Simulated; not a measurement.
# Run report: CH2ClF, field-gradient calculation

The run: field-gradient calculation of CH2ClF (P2₁, 10 atoms in the cell). Method and program: DFT, PBE, plane-wave PAW, default files, scalar-relativistic, no spin polarisation.

The structure derives from an entry of the Crystallography Open Database. Figures and captions count atoms from 1; the log counts them from 0 in places.

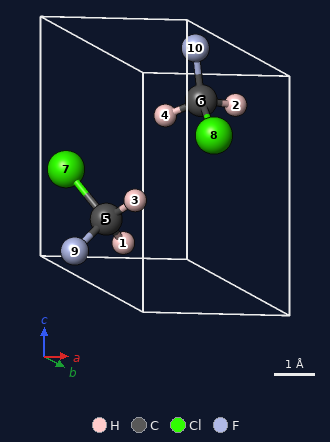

Figure 1. The input geometry (ball-and-stick view of the cell of the calculation, seen at an oblique angle; atoms are numbered from 1 in the order of the input). Near neighbours in the crystal (not all of them lie inside the picture): H has 1 C at 1.08 to 1.10 Å; C has 1 Cl at 1.79 Å, 1 F at 1.37 Å and 2 H at 1.08 to 1.10 Å; Cl has 1 C at 1.79 Å; F has 1 C at 1.37 Å.

## Input
```yaml
crystal:
  lattice:
    - [5.0206, 0.0, 0.0]
    - [0.0, 4.1477, 0.0]
    - [-2.1143188253, 0.0, 6.4288463713]
  atoms:
    - { symbol: H, position: [0.292, 0.3911, 0.15] }
    - { symbol: H, position: [0.708, 0.8911, 0.85] }
    - { symbol: H, position: [0.572, 0.106, 0.265] }
    - { symbol: H, position: [0.428, 0.606, 0.735] }
    - { symbol: C, position: [0.3506, 0.1398, 0.1916] }
    - { symbol: C, position: [0.6494, 0.6398, 0.8084] }
    - { symbol: Cl, position: [0.1699, 0.0061, 0.3661] }
    - { symbol: Cl, position: [0.8301, 0.5061, 0.6339] }
    - { symbol: F, position: [0.2628, 0.9575, 0.014] }
    - { symbol: F, position: [0.7372, 0.4575, 0.986] }
kpoints:
  mp_grid: { grid: [7, 8, 5] }
scf:
  occupations: { method: fermi_dirac, width: 0.05 }
hamiltonian:
  xc: pbe
  pseudopotentials: { kind: paw }
output:
  forces: true
  stress: true
  populations: true
  efg:
    quadrupole_moments_barn: { H: 0.00285783, Cl: -0.08112 }
    contact_densities: true
  write_density: true
  write_potential: true
  elf: true
  volumetric_format: npy
```

Run as:
```bash
dft run input.yaml --threads 1 --pin off --max-ram 3072MiB --backend cpu --events-out ev --progress --plain --runs-dir out
```

## What the program printed
```
Engine: dft, aarch64-unknown-linux-gnu
Pseudopotentials: kind: paw
Pseudopotential: H, paw, valence charge 1, recommended cutoff 420 eV (normal), H.paw
Pseudopotential: C, paw, valence charge 4, recommended cutoff 420 eV (normal), C.paw
Pseudopotential: Cl, paw, valence charge 7, recommended cutoff 420 eV (normal), Cl.paw
Pseudopotential: F, paw, valence charge 7, recommended cutoff 420 eV (normal), F.paw
Functional definition: PBE
  parameter kappa = 0.804
  parameter beta = 0.06672455060314922
  exchange = pbe_x(kappa = kappa, mu = beta*pi^2/3)
  correlation = pbe_c(beta = beta)
Crystal: 10 atoms, lattice volume = 133.874 Å³
Basis set: ecut = 420 eV, 2603 PW (Γ), exchange–correlation on 72×60×96 points (8 copies of the dense FFT grid, shifted against one another)
Bands: 30, of which v1, the nominal top of the filled ones, is band 20 counted from 1 (19 counted from 0)
Symmetry: 2 space group operations
Space group: P21 (ITA 4), of the structure as read, at distance tolerance 5.1e-5 Å
k-points: 90 of 280 (time reversal used)
Non-local potential: H, projectors of the file, l = 0: 2, l = 1: 1
Non-local potential: C, projectors of the file, l = 0: 2, l = 1: 2, l = 2: 1
Non-local potential: Cl, projectors of the file, l = 0: 2, l = 1: 2, l = 2: 2
Non-local potential: F, projectors of the file, l = 0: 2, l = 1: 2, l = 2: 1
PAW form: soft (Blöchl's): semilocal exchange-correlation on the pseudo side does not see the compensation charge
PAW one-centre angular grid: H, 110 points (default); XC on 64 Gauss nodes
PAW one-centre angular grid: C, 110 points (default); XC on 64 Gauss nodes
PAW one-centre angular grid: Cl, 110 points (default); XC on 64 Gauss nodes
PAW one-centre angular grid: F, 110 points (default); XC on 64 Gauss nodes
Initial density: superposition of atomic densities (neutral atoms: chi_scale 0, normalization atom), corrected by the library's trained network
Initial wavefunctions: pseudopotential atomic-orbital guess
Functional: x = pbe(κ = 0.804, μ = 0.2195149727645171), c = pbe(β = 0.06672455060314922)
SCF iter   1: F=—  HF=-4341.585430 eV  |F-HF|=—  |Δ(HF+E_count)|=         —  Δρ=1.54e-3  dr2=8.57e-4  ethr=1.77e-3  ⟨swp⟩=6.4  Hψ=13507  notcnv=0  defer=13
preconditioner: auto → Resta (q_TF=auto, 2.231 Å⁻¹)  ε∞=2.9  [insulator: Δε(μ)=6.029 eV  Ē_g=14.061 eV  σ=0.050 eV  W_gap=1.00  n_scr=26 (ndim 8)  ℏωp=19.3 eV  f_vac=0.110  D(μ)=0.00/eV (n_scr^D=0)  ε∞_Penn≈2.9]
SCF iter   2: F=—  HF=-4341.586529 eV  |F-HF|=—  |Δ(HF+E_count)|=   1.10e-3  Δρ=8.27e-4  dr2=2.67e-4  ethr=2.14e-6  ⟨swp⟩=2.5  Hψ=5272  notcnv=0  defer=97
SCF iter   3: F=—  HF=-4341.587220 eV  |F-HF|=—  |Δ(HF+E_count)|=   6.91e-4  Δρ=2.75e-4  dr2=7.26e-5  ethr=6.66e-7  ⟨swp⟩=2.0  Hψ=3780  notcnv=0  defer=97
SCF iter   4: F=—  HF=-4341.587305 eV  |F-HF|=—  |Δ(HF+E_count)|=   8.55e-5  Δρ=6.54e-5  dr2=7.61e-6  ethr=1.81e-7  ⟨swp⟩=3.0  Hψ=4487  notcnv=0  defer=97
SCF iter   5: F=—  HF=-4341.587306 eV  |F-HF|=—  |Δ(HF+E_count)|=   7.99e-7  Δρ=3.67e-5  dr2=1.23e-6  ethr=1.90e-8  ⟨swp⟩=3.0  Hψ=3766  notcnv=0  defer=97
SCF iter   6: F=—  HF=-4341.587307 eV  |F-HF|=—  |Δ(HF+E_count)|=   2.94e-7  Δρ=1.17e-5  dr2=1.39e-7  ethr=3.08e-9  ⟨swp⟩=2.4  Hψ=4345  notcnv=0  defer=97
SCF iter   7: F=-4341.587307 eV  HF=-4341.587307 eV  |F-HF|=5.81e-10  |Δ(HF+E_count)|=   1.04e-7  Δρ=2.44e-6  dr2=9.58e-9  ethr=2.50e-10  ⟨swp⟩=13.9  Hψ=18667  notcnv=0
SCF 1 converged in 7 iterations: F = -4341.587307 eV  dr2 = 9.58e-9
  greatest PAW one-centre occupation: 0.932 electrons in one spin orbital (limit 2), on the F atom at site 9 (counted from 0), in its partial waves of l = 0
```

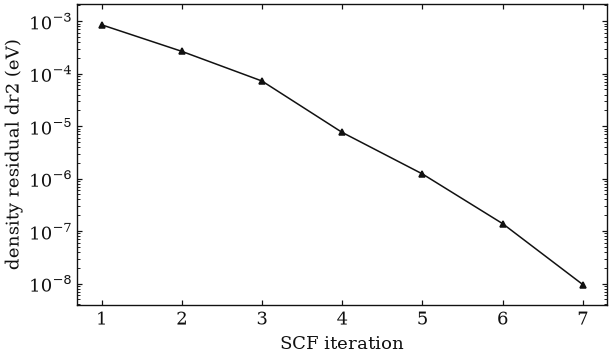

Figure 2. Convergence of the self-consistent field: density residual dr2 against the SCF iteration. The residual falls at every step.

```
SCF converged after 7 iterations
Free energy (F): -4341.587307 eV
Harris-Foulkes:  -4341.587307 eV  (|F-HF|=5.81e-10)
Internal energy: -4341.587307 eV  (E = F + TS)
E sigma→0 (E₀):  -4341.587307 eV
Fermi energy:    2.399747 eV
--- Per-component energies (eV) ---
  E_band       = -303.731128
  E_kinetic    = 967.580306
  E_local      = -2772.064796  (includes V_loc(G=0)·N_el)
  E_nonlocal   = 264.786051
  E_hartree    = 993.561049
  E_xc         = -502.889324
  E_vxc        = -609.870227  (∫ρ·V_xc dr)
  E_paw        = -1919.779305  (= ΣΔE_a)
  E_vpaw       = -141.281946  (= ΣTr[D̂ρ^β])
  E_aug_tail   = -0.001370  (compensation charges beyond the density's cutoff)
  E_ewald      = -1372.779918
  E_smearing   = -0.000000  (= −TS)
  E_closure    = 0.000000  (closes the sum)
  Σ components = -4341.587307   (vs F -4341.587307, Δ=0.00e0)
--- Forces (eV/Å), atoms counted from 1 ---
  atom   1  H     -0.01646605    -0.06378301     0.13728285
  atom   2  H      0.01646605    -0.06378301    -0.13728285
  atom   3  H      0.50740237    -0.12130777     0.31248908
  atom   4  H     -0.50740237    -0.12130777    -0.31248908
  atom   5  C     -0.62612493     0.37019031    -0.17602423
  atom   6  C      0.62612493     0.37019031     0.17602423
  atom   7  Cl     0.02319999     0.04839174     0.08233409
  atom   8  Cl    -0.02319999     0.04839174    -0.08233409
  atom   9  F      0.07731770    -0.23350291    -0.30897214
  atom  10  F     -0.07731770    -0.23350291     0.30897214
  max |Σ_I F_I| component: 2.33e-5 eV/Å
--- Stress (GPa, compression-positive) ---
        2.311149      -0.000000       0.467104
       -0.000000       1.561954      -0.000000
        0.467103      -0.000000       2.628719
  P = ⅓ Tr σ = 2.1673 GPa (21.673 kbar)
--- PAW observables at the nuclei: V_zz in 10²¹ V/m², potentials from the cell's mean, atoms counted from 1 ---
  atom   1  H  V_zz =    +2.574071   η = 0.0609   by run symmetry: allowed   C_q = +0.1779 MHz
            electrostatic potential = -36.121564 V   contact ρ = 3.292446 e/Å³
  atom   2  H  V_zz =    +2.574071   η = 0.0609   by run symmetry: allowed   C_q = +0.1779 MHz
            electrostatic potential = -36.121564 V   contact ρ = 3.292446 e/Å³
  atom   3  H  V_zz =    +2.899666   η = 0.0557   by run symmetry: allowed   C_q = +0.2004 MHz
            electrostatic potential = -36.120416 V   contact ρ = 3.376193 e/Å³
  atom   4  H  V_zz =    +2.899666   η = 0.0557   by run symmetry: allowed   C_q = +0.2004 MHz
            electrostatic potential = -36.120416 V   contact ρ = 3.376193 e/Å³
  atom   5  C  V_zz =    -5.395949   η = 0.7513   by run symmetry: allowed
            electrostatic potential = -405.517955 V   contact ρ = 867.311338 e/Å³
  atom   6  C  V_zz =    -5.395949   η = 0.7513   by run symmetry: allowed
            electrostatic potential = -405.517955 V   contact ρ = 867.311338 e/Å³
  atom   7  Cl V_zz =   +34.819990   η = 0.0891   by run symmetry: allowed   C_q = -68.2985 MHz
            electrostatic potential = -1769.838367 V   contact ρ = 24096.804414 e/Å³
  atom   8  Cl V_zz =   +34.819990   η = 0.0891   by run symmetry: allowed   C_q = -68.2985 MHz
            electrostatic potential = -1769.838367 V   contact ρ = 24096.804414 e/Å³
  atom   9  F  V_zz =   +27.944108   η = 0.1223   by run symmetry: allowed
            electrostatic potential = -730.829408 V   contact ρ = 3128.814279 e/Å³
  atom  10  F  V_zz =   +27.944108   η = 0.1223   by run symmetry: allowed
            electrostatic potential = -730.829408 V   contact ρ = 3128.814279 e/Å³
--- Band table (eV; the first three rows and the last of 90) ---
  k-point 0: bands = ["-24.4397", "-24.3237", "-15.2311", "-15.0478", "-10.4952", "-10.2249", "-6.7705", "-6.3321", "-6.3276", "-5.9966", "-5.6288", "-5.2687", "-2.8935", "-2.8616", "-2.6298", "-2.6045", "-1.4206", "-1.3266", "-1.3142", "-0.8768", "5.6768", "6.0162", "6.4683", "7.7162", "7.8068", "8.7261", "9.1735", "10.1469", "10.2243", "11.5474"]
  k-point 1: bands = ["-24.4395", "-24.3238", "-15.2550", "-15.0243", "-10.4800", "-10.2351", "-6.7472", "-6.3621", "-6.2938", "-5.9982", "-5.6271", "-5.3240", "-2.9928", "-2.7942", "-2.6668", "-2.5206", "-1.4628", "-1.3078", "-1.2709", "-0.8830", "5.6936", "5.9590", "6.5440", "7.5304", "7.9808", "8.7416", "9.2254", "9.8773", "10.5908", "11.4811"]
  k-point 2: bands = ["-24.4393", "-24.3240", "-15.2857", "-14.9943", "-10.4513", "-10.2558", "-6.7161", "-6.3629", "-6.2653", "-6.0082", "-5.6323", "-5.4137", "-3.0632", "-2.7994", "-2.6309", "-2.4605", "-1.4909", "-1.3019", "-1.2099", "-0.8964", "5.7486", "5.8496", "6.7119", "7.2294", "8.3210", "8.6773", "9.2643", "9.7850", "10.8478", "11.2641"]
  k-point 89: bands = ["-24.3716", "-24.3716", "-15.0586", "-15.0586", "-10.5508", "-10.5508", "-6.5955", "-6.5955", "-6.4752", "-6.4752", "-5.5054", "-5.5054", "-2.7522", "-2.7522", "-2.4681", "-2.4681", "-1.4340", "-1.4340", "-0.6711", "-0.6711", "5.9128", "5.9128", "7.0700", "7.0700", "8.9466", "8.9466", "9.3740", "9.3740", "10.3305", "10.3305"]
--- Löwdin populations: 10 sites ---
  site symbol       q [e]
     0      H      0.7782
     1      H      0.7782
     2      H      0.7748
     3      H      0.7748
     4      C      3.9200
     5      C      3.9200
     6     Cl      7.0564
     7     Cl      7.0564
     8      F      7.2580
     9      F      7.2580
  spilling = 0.010633 (of n_electrons = 40.000000)
```

## File populations.tsv
```
# site	symbol	l	j	q
# orbitals = lowdin
# n_electrons = 40.000000
# spilling = 0.010633
0	H	0_1S	-	0.778199
1	H	0_1S	-	0.778199
2	H	0_1S	-	0.774754
3	H	0_1S	-	0.774754
4	C	0_2S	-	1.055512
4	C	1_2P	-	2.864484
5	C	0_2S	-	1.055512
5	C	1_2P	-	2.864484
6	Cl	0_3S	-	1.869812
6	Cl	1_3P	-	5.186591
7	Cl	0_3S	-	1.869812
7	Cl	1_3P	-	5.186591
8	F	0_2S	-	1.841472
8	F	1_2P	-	5.416509
9	F	0_2S	-	1.841472
9	F	1_2P	-	5.416509
```

## File v_z.tsv
```
# z_ang	v_es[eV]	v_tot[eV]
# format = dft-planar-average/11
# xc	pbe
# density_cutoff_ev	1680
# datasets	H=:simpson_from_first_knot:soft	C=:simpson_from_first_knot:soft	Cl=:simpson_from_first_knot:soft	F=:simpson_from_first_knot:soft
# lattice	5.020600000	0.000000000	0.000000000
# lattice	0.000000000	4.147700000	0.000000000
# lattice	-2.114318825	0.000000000	6.428846371
# sites	10
# site	1	1.148867376	1.622165470	0.964326956
# site	1	1.757413798	3.696015470	5.464519416
# site	1	2.311488711	0.439656200	1.703644288
# site	1	0.594792463	2.513506200	4.725202083
# site	6	1.355118873	0.579848460	1.231766965
# site	6	1.551162302	2.653698460	5.197079407
# site	17	0.078947818	0.025300970	2.353600657
# site	17	2.827333357	2.099150970	4.075245715
# site	9	1.289813216	3.971422750	0.090003849
# site	9	1.616467958	1.897572750	6.338842522
0.000000	2.595216e-1	-8.713249e0
0.140992	4.552885e-1	-8.421089e0
0.281983	1.039970e0	-7.567296e0
0.422975	1.922921e0	-6.297051e0
0.563967	2.820680e0	-5.008055e0
0.704958	3.014479e0	-4.518017e0
0.845950	2.338738e0	-5.027898e0
0.986942	1.333704e0	-5.995547e0
1.127933	6.597281e-1	-6.742115e0
1.268925	5.109272e-1	-7.034697e0
1.409917	6.568155e-1	-7.047845e0
1.550908	7.574964e-1	-7.091380e0
1.691900	7.373788e-1	-7.211488e0
1.832892	6.802712e-1	-7.343338e0
1.973883	6.237022e-1	-7.433170e0
2.114875	5.367495e-1	-7.497860e0
2.255867	4.367256e-1	-7.551065e0
2.396858	3.762784e-1	-7.524218e0
2.537850	5.470923e-1	-7.235277e0
2.678842	9.808032e-1	-6.652228e0
2.819833	1.659821e0	-5.812902e0
2.960825	2.523055e0	-4.805317e0
3.101817	3.449316e0	-3.768896e0
3.242808	4.213688e0	-2.945597e0
3.383800	4.527565e0	-2.611707e0
3.524792	4.213688e0	-2.945597e0
3.665783	3.449316e0	-3.768896e0
3.806775	2.523055e0	-4.805317e0
3.947767	1.659821e0	-5.812902e0
4.088758	9.808032e-1	-6.652228e0
4.229750	5.470923e-1	-7.235277e0
4.370742	3.762784e-1	-7.524218e0
4.511733	4.367256e-1	-7.551065e0
4.652725	5.367495e-1	-7.497860e0
4.793717	6.237022e-1	-7.433170e0
4.934708	6.802712e-1	-7.343338e0
5.075700	7.373788e-1	-7.211488e0
5.216692	7.574964e-1	-7.091380e0
5.357683	6.568155e-1	-7.047845e0
5.498675	5.109272e-1	-7.034697e0
5.639667	6.597281e-1	-6.742115e0
5.780658	1.333704e0	-5.995547e0
5.921650	2.338738e0	-5.027898e0
6.062642	3.014479e0	-4.518017e0
6.203633	2.820680e0	-5.008055e0
6.344625	1.922921e0	-6.297051e0
6.485617	1.039970e0	-7.567296e0
6.626608	4.552885e-1	-8.421089e0
```

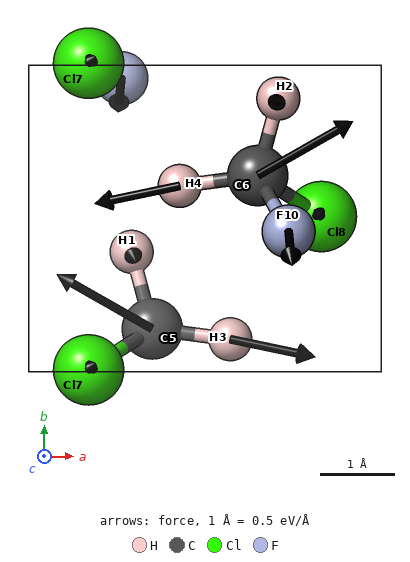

Figure 3. Forces on the atoms as black arrows (ball-and-stick view of the cell of the calculation, along the c axis; bonded neighbours outside the cell are drawn too; atoms are numbered from 1 in the order of the input). The largest act on C5, C6 (0.75 eV/Å); H3, H4 (0.61 eV/Å); F9, F10 (0.39 eV/Å). The geometry is not a stationary point of this energy.

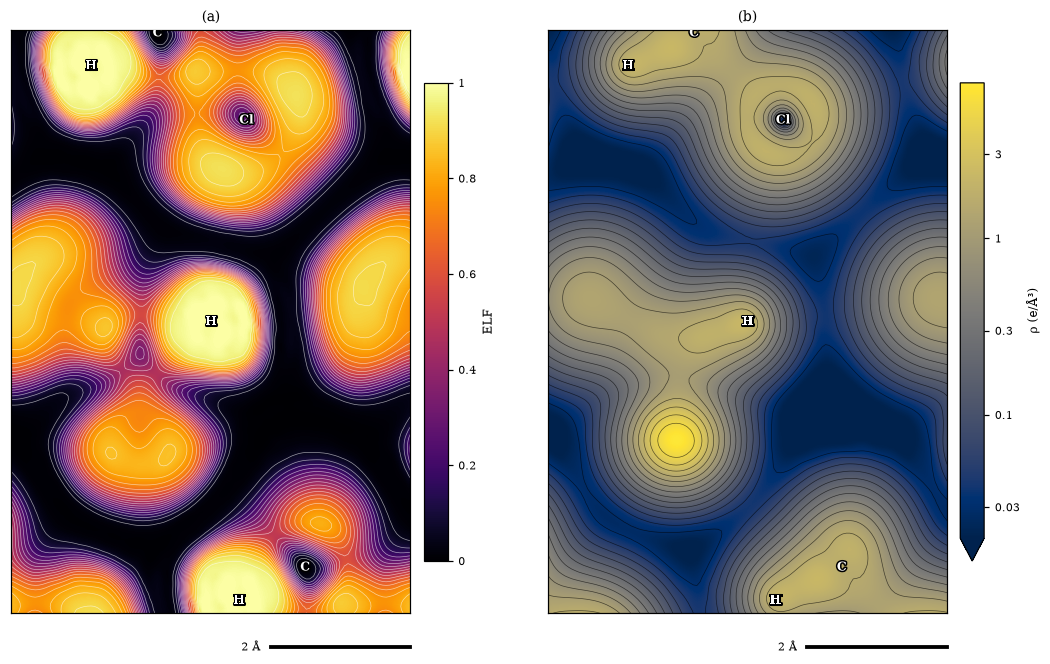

Figure 4. (a) electron localisation function; (b) valence charge density (pseudo) on the (011̄) plane of the conventional cell. Atoms in the plane: H, C and Cl. Away from the nuclei the density in this plane falls to 0.007 e/Å³ at its lowest. Core electrons are frozen (PAW), so the fields are smoothed inside the atomic spheres.

## Results in brief

| quantity | value |
| --- | --- |
| outcome | converged |
| space group (tolerance 0.01 Å) | P2₁ (4) |
| electrons treated | 40 |
| free energy | −4341.5873 eV |
| Fermi energy | 2.400 eV |
| gap on the k-point mesh | 6.03 eV |
| pressure | 2.17 GPa |
| field gradient V_zz (10²¹ V/m²) | H 2.57, H 2.57, H 2.90, H 2.90, C −5.40, C −5.40, Cl 34.82, Cl 34.82 (the first 8 of 10 sites) |
| largest force (length of the vector) | 0.748 eV/Å |
| hardware | 1 thread of Arm Neoverse V2, 112 GiB of memory available, shared host |
| wall time | 49 s |
| peak memory | 0.53 GiB |
